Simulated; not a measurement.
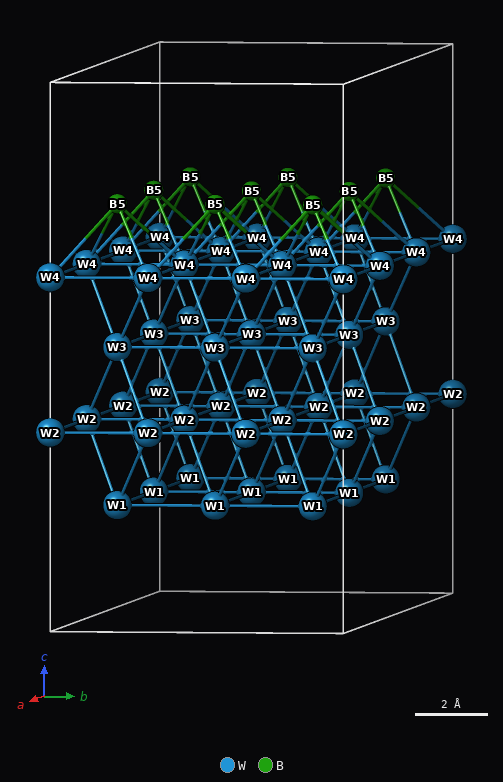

Fig. 1: The input geometry (ball-and-stick view of the 3 × 3 repeat of the cell, with the vacuum cut short, seen slightly off an axis; atoms are numbered from 1 in the order of the input). An atom can appear more than once, as a periodic image.

Geometry relaxation, with input and output: W$_{4}$B (part 1 of 2)

- system: W$_{4}$B (slab, 5 atoms in the cell)
- method: DFT PBEsol, scalar-relativistic, plane waves, PAW, no spin polarisation

The structure derives from an entry of the Crystallography Open Database. The input holds or restrains some coordinates. Forces given for the steps count only the free coordinates. It belongs to a series of runs on one base structure; here: B over the place (2/4, 2/4) of the surface cell, its height relaxed. Figures and captions count atoms from 1; the log counts them from 0 in places.

## What the program printed
```
Engine: dft, aarch64-unknown-linux-gnu
Pseudopotentials: kind: paw
Pseudopotential: W, paw, valence charge 14, recommended cutoff 420 eV (normal), W.paw
Pseudopotential: B, paw, valence charge 3, recommended cutoff 420 eV (normal), B.paw
Functional definition: PBEsol
  exchange = pbesol_x
  correlation = pbesol_c
Crystal: 5 atoms, lattice volume = 180.757 Å³
Basis set: ecut = 420 eV, 3587 PW (Γ), exchange–correlation on 40×40×360 points (8 copies of the dense FFT grid, shifted against one another)
Bands: 36, of which v1, the nominal top of the filled ones, is band 30 counted from 1 (29 counted from 0)
Symmetry: 4 space group operations
Space group: Cmm2 (ITA 35), of the structure as read, at distance tolerance 5.7e-5 Å
k-points: 36 of 121
Non-local potential: W, projectors of the file, l = 0: 3, l = 1: 2, l = 2: 2, l = 3: 1
Non-local potential: B, projectors of the file, l = 0: 2, l = 1: 2, l = 2: 1
PAW form: soft (Blöchl's): semilocal exchange-correlation on the pseudo side does not see the compensation charge
PAW frozen core: W, regenerated for the run's functional, and the local potential with it (the file was generated under x = pbe(κ = 0.804, μ = 0.2195149727645171), c = pbe(β = 0.06672455060314922))
PAW frozen core: B, regenerated for the run's functional, and the local potential with it (the file was generated under x = pbe(κ = 0.804, μ = 0.2195149727645171), c = pbe(β = 0.06672455060314922))
PAW one-centre angular grid: W, 590 points (default); XC on 64 Gauss nodes
PAW one-centre angular grid: B, 110 points (default); XC on 64 Gauss nodes
Initial density: superposition of atomic densities (neutral atoms: chi_scale 0, normalization atom), corrected by the library's trained network
Initial wavefunctions: pseudopotential atomic-orbital guess
Functional: x = pbesol(κ = 0.804, μ = 0.12345679012345678), c = pbesol(β = 0.046)
SCF iter   1: F=—  HF=-41174.062967 eV  |F-HF|=—  |Δ(HF+E_count)|=         —  Δρ=7.09e-3  dr2=1.56e0  ethr=1.77e-3  p=-0.025 e·Å  D=-2.49e-2 V/Å  ΔV_dip=0.64 eV  dr2_dipole=3.89e-1  V_vac-E_F(+/−)=5.68/5.04 eV  ⟨swp⟩=8.2  Hψ=6534  notcnv=0
efield: sawtooth ramp at fractional position 0.9765 (placed from the atoms, in the widest stretch of the axis that holds none; the zero of the levels goes with the place), width 0.0400; the density the first Hamiltonian is built on has a dipole p = -0.025 e·Å; the dipole correction subtracts the counter field D = -2.49e-2 V/Å, which shifts the + side's vacuum level by +0.64 eV against the − side's; the planar-averaged density in the ramp window peaks in size at 1.4e-5 e/Å³
preconditioner: auto → LDOS  [metal: Δε(μ)=0.046 eV  Ē_g=5.009 eV  σ=0.100 eV  W_gap=0.26  n_scr=18 (ndim 8)  ℏωp=14.4 eV  f_vac=0.528  D(μ)=3.48/eV (n_scr^D=14)  β→1.0]
SCF iter   2: F=—  HF=-41174.028986 eV  |F-HF|=—  |Δ(HF+E_count)|=   3.40e-2  Δρ=3.10e-3  dr2=8.60e-2  ethr=1.77e-3  p=-0.024 e·Å  D=-2.37e-2 V/Å  ΔV_dip=0.61 eV  dr2_dipole=8.72e-4  V_vac-E_F(+/−)=5.63/5.02 eV  ⟨swp⟩=2.0  Hψ=1672  notcnv=0  defer=21
SCF iter   3: F=—  HF=-41174.022652 eV  |F-HF|=—  |Δ(HF+E_count)|=   6.33e-3  Δρ=7.73e-4  dr2=9.18e-3  ethr=1.46e-4  p=-0.022 e·Å  D=-2.25e-2 V/Å  ΔV_dip=0.58 eV  dr2_dipole=1.66e-3  V_vac-E_F(+/−)=5.63/5.05 eV  ⟨swp⟩=2.1  Hψ=1675  notcnv=0  defer=33
SCF iter   4: F=—  HF=-41174.022424 eV  |F-HF|=—  |Δ(HF+E_count)|=   2.27e-4  Δρ=2.59e-4  dr2=1.19e-3  ethr=1.56e-5  p=-0.022 e·Å  D=-2.23e-2 V/Å  ΔV_dip=0.57 eV  dr2_dipole=4.17e-4  V_vac-E_F(+/−)=5.63/5.06 eV  ⟨swp⟩=1.9  Hψ=1665  notcnv=0  defer=23
SCF iter   5: F=—  HF=-41174.022397 eV  |F-HF|=—  |Δ(HF+E_count)|=   2.70e-5  Δρ=1.00e-4  dr2=7.09e-5  ethr=2.01e-6  p=-0.022 e·Å  D=-2.21e-2 V/Å  ΔV_dip=0.57 eV  dr2_dipole=1.56e-5  V_vac-E_F(+/−)=5.63/5.06 eV  ⟨swp⟩=1.9  Hψ=1447  notcnv=0  defer=21
iter 6 did not close the SCF: its close was put off until two iterations running show no level that it waits for move by more than its bar (scf_convergence_deferred on its scf_iter line)
SCF iter   6: F=-41174.022391 eV  HF=-41174.022401 eV  |F-HF|=9.88e-6  |Δ(HF+E_count)|=   3.80e-6  Δρ=3.64e-5  dr2=9.93e-6  ethr=1.69e-8  p=-0.022 e·Å  D=-2.21e-2 V/Å  ΔV_dip=0.57 eV  dr2_dipole=2.03e-6  V_vac-E_F(+/−)=5.63/5.07 eV  ⟨swp⟩=13.4  Hψ=7011  notcnv=0
SCF iter   7: F=-41174.022401 eV  HF=-41174.022401 eV  |F-HF|=5.00e-8  |Δ(HF+E_count)|=   1.16e-7  Δρ=9.72e-6  dr2=2.99e-7  ethr=1.68e-8  p=-0.022 e·Å  D=-2.22e-2 V/Å  ΔV_dip=0.57 eV  dr2_dipole=8.84e-10  V_vac-E_F(+/−)=5.64/5.07 eV  ⟨swp⟩=4.2  Hψ=4965  notcnv=0
SCF 1 converged in 7 iterations: F = -41174.022401 eV  dr2 = 2.99e-7
  greatest PAW one-centre occupation: 1.000 electrons in one spin orbital (limit 2), on the W atom at site 0 (counted from 0), in its partial waves of l = 0
relax step   1: F+E_penalty+E_count = -41174.02240142 eV  Δ(F+E_penalty+E_count) = +0.000e0 eV  max|allowed force component| = 2.221e0 eV/Å  Δτ_max = 0.0000 Å  (7 SCF iters, dr2 threshold 1.00e-5 eV, accepted)
Initial density: handed on by an earlier stage of this run
Initial wavefunctions: those handed on with the density
iter 1 solved again at ethr=3.00e-4 eV; its pass at ethr=3.10e-3 eV (dr2=1.77e-1 eV) is discarded
SCF iter   1: F=—  HF=-41174.450873 eV  |F-HF|=—  |Δ(HF+E_count)|=         —  Δρ=5.27e-3  dr2=1.94e-1  ethr=3.00e-4  p=-0.022 e·Å  D=-2.22e-2 V/Å  ΔV_dip=0.57 eV  dr2_dipole=1.59e-2  V_vac-E_F(+/−)=5.65/5.08 eV  ⟨swp⟩=2.0  Hψ=5031  notcnv=0  defer=35
efield: sawtooth ramp at fractional position 0.9765 (handed on by an earlier solve), width 0.0400; the density the first Hamiltonian is built on has a dipole p = -0.022 e·Å; the dipole correction subtracts the counter field D = -2.22e-2 V/Å, which shifts the + side's vacuum level by +0.57 eV against the − side's; the planar-averaged density in the ramp window peaks in size at 3.5e-6 e/Å³
preconditioner: auto → LDOS  [metal: Δε(μ)=0.028 eV  Ē_g=5.104 eV  σ=0.100 eV  W_gap=0.16  n_scr=18 (ndim 8)  ℏωp=14.4 eV  f_vac=0.535  D(μ)=3.35/eV (n_scr^D=14)  β→1.0]
SCF iter   2: F=—  HF=-41174.436606 eV  |F-HF|=—  |Δ(HF+E_count)|=   1.43e-2  Δρ=4.06e-3  dr2=1.26e-1  ethr=3.00e-4  p=-0.015 e·Å  D=-1.48e-2 V/Å  ΔV_dip=0.38 eV  dr2_dipole=1.19e-2  V_vac-E_F(+/−)=5.43/5.05 eV  ⟨swp⟩=2.5  Hψ=1998  notcnv=0  defer=35
SCF iter   3: F=—  HF=-41174.424375 eV  |F-HF|=—  |Δ(HF+E_count)|=   1.22e-2  Δρ=8.91e-4  dr2=6.41e-3  ethr=2.13e-4  p=-0.015 e·Å  D=-1.51e-2 V/Å  ΔV_dip=0.39 eV  dr2_dipole=3.03e-4  V_vac-E_F(+/−)=5.45/5.06 eV  ⟨swp⟩=2.0  Hψ=2186  notcnv=0  defer=33
SCF iter   4: F=—  HF=-41174.423520 eV  |F-HF|=—  |Δ(HF+E_count)|=   8.55e-4  Δρ=3.92e-4  dr2=1.39e-3  ethr=1.09e-5  p=-0.013 e·Å  D=-1.27e-2 V/Å  ΔV_dip=0.33 eV  dr2_dipole=5.02e-5  V_vac-E_F(+/−)=5.39/5.06 eV  ⟨swp⟩=3.0  Hψ=2371  notcnv=0  defer=33
SCF iter   5: F=—  HF=-41174.423348 eV  |F-HF|=—  |Δ(HF+E_count)|=   1.72e-4  Δρ=1.36e-4  dr2=9.75e-5  ethr=2.36e-6  p=-0.012 e·Å  D=-1.20e-2 V/Å  ΔV_dip=0.31 eV  dr2_dipole=1.25e-5  V_vac-E_F(+/−)=5.37/5.06 eV  ⟨swp⟩=2.1  Hψ=1821  notcnv=0  defer=33
SCF iter   6: F=-41174.423289 eV  HF=-41174.423354 eV  |F-HF|=6.47e-5  |Δ(HF+E_count)|=   6.32e-6  Δρ=8.71e-5  dr2=6.68e-5  ethr=1.65e-7  p=-0.011 e·Å  D=-1.13e-2 V/Å  ΔV_dip=0.29 eV  dr2_dipole=1.03e-5  V_vac-E_F(+/−)=5.35/5.06 eV  ⟨swp⟩=14.2  Hψ=6749  notcnv=0
SCF 2 converged in 6 iterations: F = -41174.423289 eV  dr2 = 6.68e-5
relax step   2: F+E_penalty+E_count = -41174.42328926 eV  Δ(F+E_penalty+E_count) = -4.009e-1 eV  max|allowed force component| = 1.828e0 eV/Å  Δτ_max = 0.1950 Å  (6 SCF iters, dr2 threshold 1.00e-4 eV, accepted)
iter 1 solved again at ethr=4.93e-4 eV; its pass at ethr=3.10e-3 eV (dr2=2.91e-1 eV) is discarded
SCF iter   1: F=—  HF=-41174.750024 eV  |F-HF|=—  |Δ(HF+E_count)|=         —  Δρ=6.99e-3  dr2=3.08e-1  ethr=4.93e-4  p=-0.011 e·Å  D=-1.13e-2 V/Å  ΔV_dip=0.29 eV  dr2_dipole=1.72e-2  V_vac-E_F(+/−)=5.42/5.13 eV  ⟨swp⟩=1.9  Hψ=5048  notcnv=0  defer=40
efield: sawtooth ramp at fractional position 0.9765 (handed on by an earlier solve), width 0.0400; the density the first Hamiltonian is built on has a dipole p = -0.011 e·Å; the dipole correction subtracts the counter field D = -1.13e-2 V/Å, which shifts the + side's vacuum level by +0.29 eV against the − side's; the planar-averaged density in the ramp window peaks in size at 3.4e-6 e/Å³
preconditioner: auto → LDOS  [metal: Δε(μ)=0.028 eV  Ē_g=5.205 eV  σ=0.100 eV  W_gap=0.15  n_scr=18 (ndim 8)  ℏωp=14.4 eV  f_vac=0.543  D(μ)=3.16/eV (n_scr^D=14)  β→1.0]
SCF iter   2: F=—  HF=-41174.726542 eV  |F-HF|=—  |Δ(HF+E_count)|=   2.35e-2  Δρ=5.27e-3  dr2=1.30e-1  ethr=4.93e-4  p=-0.001 e·Å  D=-9.64e-4 V/Å  ΔV_dip=0.02 eV  dr2_dipole=1.77e-3  V_vac-E_F(+/−)=5.06/5.03 eV  ⟨swp⟩=3.0  Hψ=2106  notcnv=0  defer=40
SCF iter   3: F=—  HF=-41174.703952 eV  |F-HF|=—  |Δ(HF+E_count)|=   2.26e-2  Δρ=1.21e-3  dr2=9.39e-3  ethr=2.21e-4  p=-0.002 e·Å  D=-2.34e-3 V/Å  ΔV_dip=0.06 eV  dr2_dipole=5.17e-4  V_vac-E_F(+/−)=5.12/5.06 eV  ⟨swp⟩=2.2  Hψ=2286  notcnv=0  defer=39
SCF iter   4: F=—  HF=-41174.702069 eV  |F-HF|=—  |Δ(HF+E_count)|=   1.88e-3  Δρ=3.31e-4  dr2=1.15e-3  ethr=1.59e-5  p=0.000 e·Å  D=1.39e-5 V/Å  ΔV_dip=-0.00 eV  dr2_dipole=9.24e-5  V_vac-E_F(+/−)=5.06/5.06 eV  ⟨swp⟩=3.0  Hψ=2364  notcnv=0  defer=39
SCF iter   5: F=—  HF=-41174.701981 eV  |F-HF|=—  |Δ(HF+E_count)|=   8.72e-5  Δρ=1.43e-4  dr2=1.15e-4  ethr=1.94e-6  p=0.001 e·Å  D=1.15e-3 V/Å  ΔV_dip=-0.03 eV  dr2_dipole=9.01e-6  V_vac-E_F(+/−)=5.02/5.05 eV  ⟨swp⟩=2.1  Hψ=1818  notcnv=0  defer=39
SCF iter   6: F=-41174.701946 eV  HF=-41174.701981 eV  |F-HF|=3.53e-5  |Δ(HF+E_count)|=   4.81e-7  Δρ=7.71e-5  dr2=4.23e-5  ethr=1.69e-7  p=0.002 e·Å  D=1.99e-3 V/Å  ΔV_dip=-0.05 eV  dr2_dipole=5.47e-6  V_vac-E_F(+/−)=5.00/5.05 eV  ⟨swp⟩=12.1  Hψ=7164  notcnv=0
SCF 3 converged in 6 iterations: F = -41174.701946 eV  dr2 = 4.23e-5
relax step   3: F+E_penalty+E_count = -41174.70194572 eV  Δ(F+E_penalty+E_count) = -2.787e-1 eV  max|allowed force component| = 9.104e-1 eV/Å  Δτ_max = 0.1950 Å  (6 SCF iters, dr2 threshold 1.00e-4 eV, accepted)
iter 1 solved again at ethr=6.01e-4 eV; its pass at ethr=3.10e-3 eV (dr2=3.55e-1 eV) is discarded
SCF iter   1: F=—  HF=-41174.779734 eV  |F-HF|=—  |Δ(HF+E_count)|=         —  Δρ=6.70e-3  dr2=3.80e-1  ethr=6.01e-4  p=0.002 e·Å  D=1.99e-3 V/Å  ΔV_dip=-0.05 eV  dr2_dipole=6.88e-2  V_vac-E_F(+/−)=5.06/5.11 eV  ⟨swp⟩=2.0  Hψ=4956  notcnv=0  defer=43
efield: sawtooth ramp at fractional position 0.9765 (handed on by an earlier solve), width 0.0400; the density the first Hamiltonian is built on has a dipole p = 0.002 e·Å; the dipole correction subtracts the counter field D = 1.99e-3 V/Å, which shifts the + side's vacuum level by -0.05 eV against the − side's; the planar-averaged density in the ramp window peaks in size at 3.7e-6 e/Å³
preconditioner: auto → LDOS  [metal: Δε(μ)=0.023 eV  Ē_g=5.285 eV  σ=0.100 eV  W_gap=0.13  n_scr=18 (ndim 8)  ℏωp=14.4 eV  f_vac=0.550  D(μ)=3.38/eV (n_scr^D=14)  β→1.0]
SCF iter   2: F=—  HF=-41174.757193 eV  |F-HF|=—  |Δ(HF+E_count)|=   2.25e-2  Δρ=4.60e-3  dr2=7.11e-2  ethr=6.01e-4  p=0.007 e·Å  D=6.71e-3 V/Å  ΔV_dip=-0.17 eV  dr2_dipole=1.40e-3  V_vac-E_F(+/−)=4.83/5.00 eV  ⟨swp⟩=2.6  Hψ=1974  notcnv=0  defer=43
SCF iter   3: F=—  HF=-41174.741979 eV  |F-HF|=—  |Δ(HF+E_count)|=   1.52e-2  Δρ=1.23e-3  dr2=1.13e-2  ethr=1.21e-4  p=0.006 e·Å  D=6.18e-3 V/Å  ΔV_dip=-0.16 eV  dr2_dipole=1.49e-3  V_vac-E_F(+/−)=4.88/5.03 eV  ⟨swp⟩=2.9  Hψ=2475  notcnv=0  defer=47
SCF iter   4: F=—  HF=-41174.740174 eV  |F-HF|=—  |Δ(HF+E_count)|=   1.81e-3  Δρ=3.08e-4  dr2=1.40e-3  ethr=1.91e-5  p=0.008 e·Å  D=7.63e-3 V/Å  ΔV_dip=-0.20 eV  dr2_dipole=1.88e-4  V_vac-E_F(+/−)=4.83/5.03 eV  ⟨swp⟩=2.9  Hψ=2140  notcnv=0  defer=47
SCF iter   5: F=—  HF=-41174.740072 eV  |F-HF|=—  |Δ(HF+E_count)|=   1.02e-4  Δρ=1.03e-4  dr2=7.23e-5  ethr=2.38e-6  p=0.009 e·Å  D=8.59e-3 V/Å  ΔV_dip=-0.22 eV  dr2_dipole=9.78e-8  V_vac-E_F(+/−)=4.80/5.02 eV  ⟨swp⟩=2.1  Hψ=1684  notcnv=0  defer=47
SCF iter   6: F=-41174.740059 eV  HF=-41174.740064 eV  |F-HF|=5.42e-6  |Δ(HF+E_count)|=   7.28e-6  Δρ=5.31e-5  dr2=1.45e-5  ethr=1.23e-7  p=0.009 e·Å  D=9.27e-3 V/Å  ΔV_dip=-0.24 eV  dr2_dipole=3.50e-7  V_vac-E_F(+/−)=4.78/5.02 eV  ⟨swp⟩=13.9  Hψ=6543  notcnv=0
SCF 4 converged in 6 iterations: F = -41174.740059 eV  dr2 = 1.45e-5
relax step   4: F+E_penalty+E_count = -41174.74005901 eV  Δ(F+E_penalty+E_count) = -3.811e-2 eV  max|allowed force component| = 5.611e-1 eV/Å  Δτ_max = 0.1612 Å  (6 SCF iters, dr2 threshold 1.00e-4 eV, accepted)
SCF iter   1: F=—  HF=-41174.759415 eV  |F-HF|=—  |Δ(HF+E_count)|=         —  Δρ=2.34e-3  dr2=4.76e-2  ethr=7.14e-4  p=0.009 e·Å  D=9.27e-3 V/Å  ΔV_dip=-0.24 eV  dr2_dipole=9.02e-3  V_vac-E_F(+/−)=4.77/5.00 eV  ⟨swp⟩=2.5  Hψ=2597  notcnv=0  defer=42
efield: sawtooth ramp at fractional position 0.9765 (handed on by an earlier solve), width 0.0400; the density the first Hamiltonian is built on has a dipole p = 0.009 e·Å; the dipole correction subtracts the counter field D = 9.27e-3 V/Å, which shifts the + side's vacuum level by -0.24 eV against the − side's; the planar-averaged density in the ramp window peaks in size at 3.6e-6 e/Å³
preconditioner: auto → LDOS  [metal: Δε(μ)=0.026 eV  Ē_g=5.235 eV  σ=0.100 eV  W_gap=0.14  n_scr=18 (ndim 8)  ℏωp=14.4 eV  f_vac=0.550  D(μ)=3.34/eV (n_scr^D=14)  β→1.0]
SCF iter   2: F=—  HF=-41174.756579 eV  |F-HF|=—  |Δ(HF+E_count)|=   2.84e-3  Δρ=1.57e-3  dr2=8.53e-3  ethr=8.07e-5  p=0.009 e·Å  D=8.80e-3 V/Å  ΔV_dip=-0.23 eV  dr2_dipole=1.30e-6  V_vac-E_F(+/−)=4.81/5.04 eV  ⟨swp⟩=2.2  Hψ=2100  notcnv=0  defer=38
SCF iter   3: F=—  HF=-41174.754752 eV  |F-HF|=—  |Δ(HF+E_count)|=   1.83e-3  Δρ=4.87e-4  dr2=1.43e-3  ethr=1.45e-5  p=0.009 e·Å  D=9.15e-3 V/Å  ΔV_dip=-0.23 eV  dr2_dipole=1.37e-4  V_vac-E_F(+/−)=4.79/5.03 eV  ⟨swp⟩=3.1  Hψ=2414  notcnv=0  defer=38
SCF iter   4: F=—  HF=-41174.754486 eV  |F-HF|=—  |Δ(HF+E_count)|=   2.66e-4  Δρ=1.24e-4  dr2=1.26e-4  ethr=2.42e-6  p=0.009 e·Å  D=8.94e-3 V/Å  ΔV_dip=-0.23 eV  dr2_dipole=1.34e-5  V_vac-E_F(+/−)=4.80/5.03 eV  ⟨swp⟩=2.5  Hψ=1937  notcnv=0  defer=38
SCF iter   5: F=-41174.754474 eV  HF=-41174.754478 eV  |F-HF|=4.00e-6  |Δ(HF+E_count)|=   8.15e-6  Δρ=3.64e-5  dr2=7.75e-6  ethr=1.32e-7  p=0.009 e·Å  D=8.80e-3 V/Å  ΔV_dip=-0.23 eV  dr2_dipole=1.29e-8  V_vac-E_F(+/−)=4.81/5.03 eV  ⟨swp⟩=10.6  Hψ=6985  notcnv=0
SCF 5 converged in 5 iterations: F = -41174.754474 eV  dr2 = 7.75e-6
```

Run time: the PBEsol relaxation behind this (5 atoms in its input) took 1.8 min (wall time) on one thread of Arm Neoverse V2, with a peak memory of 0.47 GiB. Launch command: `dft run input.yaml --threads 1 --pin off --max-ram 2560MiB --backend cpu --events-out ev --progress --plain --runs-dir out`. The host was shared, and the program was a development build.
